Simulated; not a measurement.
Geometry relaxation of HCl

The run: geometry relaxation of HCl. Method and program: RKS PBE0-D4/def2-TZVP.

Figures and captions count atoms from 1; the log counts them from 0 in places.

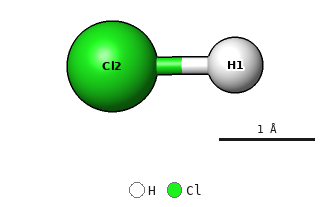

Fig. 1: The starting structure (ball-and-stick view, seen on its broad side; atoms are numbered from 1 in the order of the input). Bond lengths as drawn: Cl–H 1.30 Å.

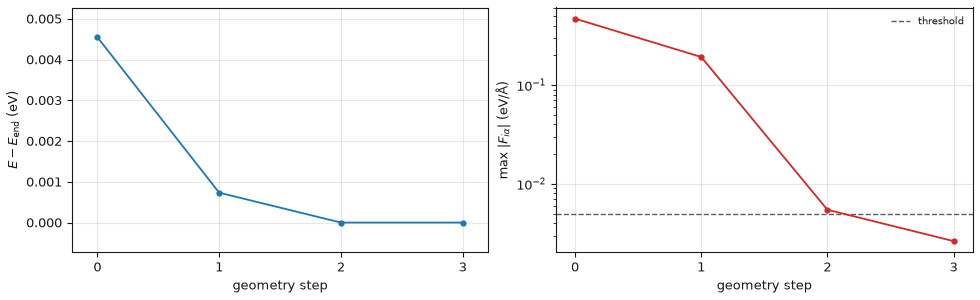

Fig. 2: Progress of the relaxation, step by step (the first geometry is step 0 here and step 1 in the log). The energy falls by 0.005 eV in 3 geometry steps. Largest force component: 0.47 eV/Å at the start, 0.0026 eV/Å at the end. The largest moves after the best rigid fit, 0.008 Å, are those of H1 and Cl2. Largest moves by element: Cl 0.008 Å, H 0.008 Å. Among the contacts that change: H1–Cl2 1.296 → 1.279 Å. (Atoms are counted from 1 in the order of the input.)

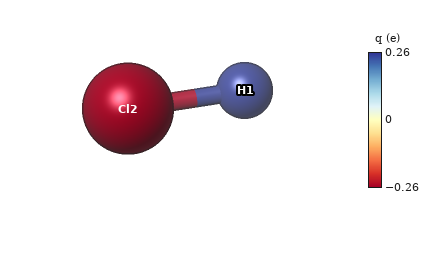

Fig. 3: Mulliken charges, as the colour of each atom (ball-and-stick view, seen at a tilt; atoms are numbered from 1 in the order of the input). By element: H +0.25 and Cl −0.25 e.

These pictures come from the run below.

Input file
```yaml
crystal:
  periodic: [false, false, false]
  atoms:
    - {symbol: H, position_ang: [-2.212760, -0.548599, 0.318519]}
    - {symbol: Cl, position_ang: [-1.802794, -1.709927, -0.084694]}
basis:
  gaussian: {orbitals: def2-TZVP}
hamiltonian: {xc: pbe0, dispersion: d4}
relax: {f_tol: 0.005, max_steps: 200}
```

Launch command:
```bash
dft run in.yaml --threads 4 --pin off --events-out ev --progress --plain --max-ram 9574MiB
```

The program's output
```
Functional definition: PBE0
  name "PBE0"
  cite "Adamo & Barone, J. Chem. Phys. 110, 6158 (1999) doi:10.1063/1.478522"
  cite "Perdew, Burke & Ernzerhof, Phys. Rev. Lett. 77, 3865 (1996) doi:10.1103/PhysRevLett.77.3865"
  parent pbe
  parameter a = 0.25
  parameter kappa = 0.804
  parameter beta = 0.06672455060314922
  exchange = (1 - a)*pbe_x(kappa = kappa, mu = beta*pi^2/3) + a*exact_x
  correlation = pbe_c(beta = beta)
312 factors; their error is unknown
mean field evaluation 1: about -12535.0534 eV, gradient 9.4e0 eV
mean field evaluation 2: about -12535.1311 eV, gradient 8.8e0 eV
mean field evaluation 4: about -12535.2732 eV, gradient 2.3e-1 eV
mean field evaluation 8: about -12535.3119 eV, gradient 6.0e-4 eV
mean field -12535.31189705 eV, -460.6642154769 hartree, gradient 4.2e-5 eV, S^2 0.000000; 0 other end points of the search recorded, 0 dependent functions left out
the calculation of the forces begins
reference -12535.31191248 eV, -460.6642160441 hartree; 9, 9 occupied and 34, 34 virtual orbitals, 312 factors
relax step   1: F+E_penalty+E_count = -12535.31648825 eV  Δ(F+E_penalty+E_count) = +0.000e0 eV  max|allowed force component| = 4.715e-1 eV/Å  Δτ_max = 0.0000 Å  (21 SCF iters, accepted)
these checks for a lower state are left out or cut short: starts, cluster_reference, orbital_swaps, neighbouring_geometries, increment
312 factors; their error is unknown
mean field evaluation 16: about -12535.3157 eV, gradient 9.3e-6 eV
mean field -12535.31571984 eV, -460.6643559621 hartree, gradient 9.6e-6 eV, S^2 0.000000; 0 other end points of the search recorded, 0 dependent functions left out
the calculation of the forces begins
reference -12535.31573522 eV, -460.6643565272 hartree; 9, 9 occupied and 34, 34 virtual orbitals, 312 factors
relax step   2: F+E_penalty+E_count = -12535.32030309 eV  Δ(F+E_penalty+E_count) = -3.815e-3 eV  max|allowed force component| = 1.929e-1 eV/Å  Δτ_max = 0.0051 Å  (24 SCF iters, accepted)
these checks for a lower state are left out or cut short: starts, cluster_reference, orbital_swaps, neighbouring_geometries, increment
312 factors; their error is unknown
mean field -12535.31645798 eV, -460.6643830881 hartree, gradient 1.0e-5 eV, S^2 0.000000; 0 other end points of the search recorded, 0 dependent functions left out
the calculation of the forces begins
reference -12535.31647332 eV, -460.6643836520 hartree; 9, 9 occupied and 34, 34 virtual orbitals, 312 factors
relax step   3: F+E_penalty+E_count = -12535.32103574 eV  Δ(F+E_penalty+E_count) = -7.326e-4 eV  max|allowed force component| = 5.476e-3 eV/Å  Δτ_max = 0.0035 Å  (25 SCF iters, accepted)
these checks for a lower state are left out or cut short: starts, cluster_reference, orbital_swaps, neighbouring_geometries, increment
312 factors; their error is unknown
mean field evaluation 32: about -12535.3165 eV, gradient 3.6e-6 eV
mean field -12535.31645820 eV, -460.6643830962 hartree, gradient 3.6e-6 eV, S^2 0.000000; 0 other end points of the search recorded, 0 dependent functions left out
the calculation of the forces begins
reference -12535.31647355 eV, -460.6643836601 hartree; 9, 9 occupied and 34, 34 virtual orbitals, 312 factors
relax step   4: F+E_penalty+E_count = -12535.32103618 eV  Δ(F+E_penalty+E_count) = -4.429e-7 eV  max|allowed force component| = 2.636e-3 eV/Å  Δτ_max = 0.0001 Å  (16 SCF iters, accepted)
312 factors; their error is unknown
mean field -12535.31645820 eV, -460.6643830962 hartree, gradient 1.8e-5 eV, S^2 0.000000; 1 other end points of the search recorded, 0 dependent functions left out
the calculation of the forces begins
reference -12535.31647355 eV, -460.6643836601 hartree; 9, 9 occupied and 34, 34 virtual orbitals, 312 factors
Total energy: -12535.32105153 eV, -460.6645518978 hartree
Atom 0 at    -2.210082    -0.556186     0.315885 Å, force     0.000930    -0.002635    -0.000915 eV/Å
Atom 1 at    -1.805472    -1.702340    -0.082060 Å, force    -0.000930     0.002635     0.000915 eV/Å
Dipole moment:    -0.083086     0.235362     0.081718 e Å
```

Trajectory as extended XYZ (Å, eV, eV/Å), 4 frames, from step=1 to step=4
```
2
Properties=species:S:1:pos:R:3:forces:R:3 step=1 energy=-12535.31649
H    -2.2128   -0.5486    0.3185    0.1665  -0.4715  -0.1637
Cl   -1.8028   -1.7099   -0.0847   -0.1665   0.4715   0.1637
2
Properties=species:S:1:pos:R:3:forces:R:3 step=2 energy=-12535.32030
H    -2.2111   -0.5532    0.3169    0.0681  -0.1929  -0.0670
Cl   -1.8044   -1.7053   -0.0831   -0.0681   0.1929   0.0670
2
Properties=species:S:1:pos:R:3:forces:R:3 step=3 energy=-12535.32104
H    -2.2100   -0.5563    0.3158   -0.0019   0.0055   0.0019
Cl   -1.8055   -1.7022   -0.0820    0.0019  -0.0055  -0.0019
2
Properties=species:S:1:pos:R:3:forces:R:3 step=4 energy=-12535.32104
H    -2.2101   -0.5562    0.3159    0.0009  -0.0026  -0.0009
Cl   -1.8055   -1.7023   -0.0821   -0.0009   0.0026   0.0009
```

Results in brief

| quantity | value |
| --- | --- |
| outcome | converged |
| total energy | −12535.3211 eV |
| mean-field energy | −12535.3165 eV |
| dispersion energy | −0.0046 eV |
| SCF solution under orbital rotations | stable |
| largest force (length of the vector) at the end | 0.003 eV/Å |
| dipole moment | 1.26 D |
| hardware | 4 threads of Arm Neoverse V1, 23 GiB of memory available, shared host |
| wall time | 0.65 s (CPU time 1.7 s) |
| peak memory | 0.47 GiB |
